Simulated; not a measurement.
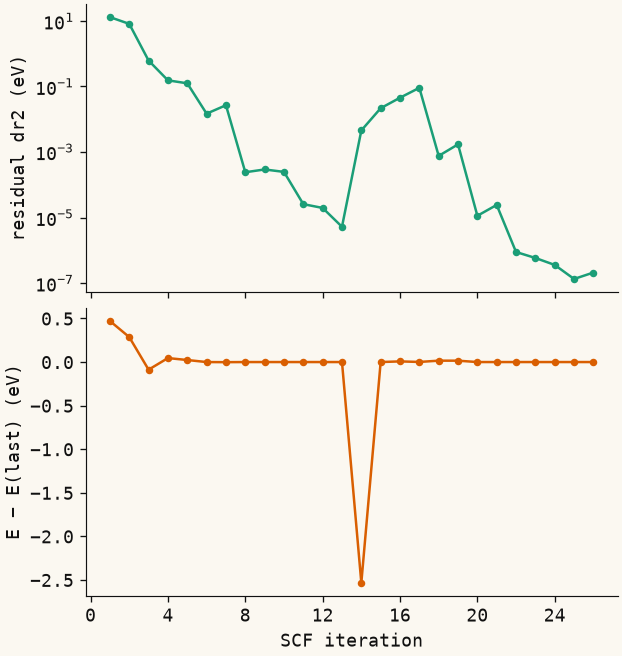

Plot: SCF iterations of a calculation: density residual dr2, Harris–Foulkes energy less its last value. MnIr₃ (P1, 8 atoms in the cell); DFT PBEsol, scalar-relativistic, plane waves, PAW; cutoff 420 eV, 6×6×8 k-mesh, Gaussian smearing of 0.15 eV, collinear spins. dr2 is the charge part; the magnetisation has a residual of its own.

It was still iterating, at step 26, when the time limit ended it. The residual comes down slowly and unevenly, and has reached only 2.1 × 10⁻⁷ when the run stops. The residual starts near 10 and ends near 2 × 10⁻⁷ eV.

Run time: the PBEsol single point behind this was stopped at its time limit after 2.9 min of wall time on 2 threads of Intel Xeon 6975P-C (Granite Rapids). Shared host; development build.
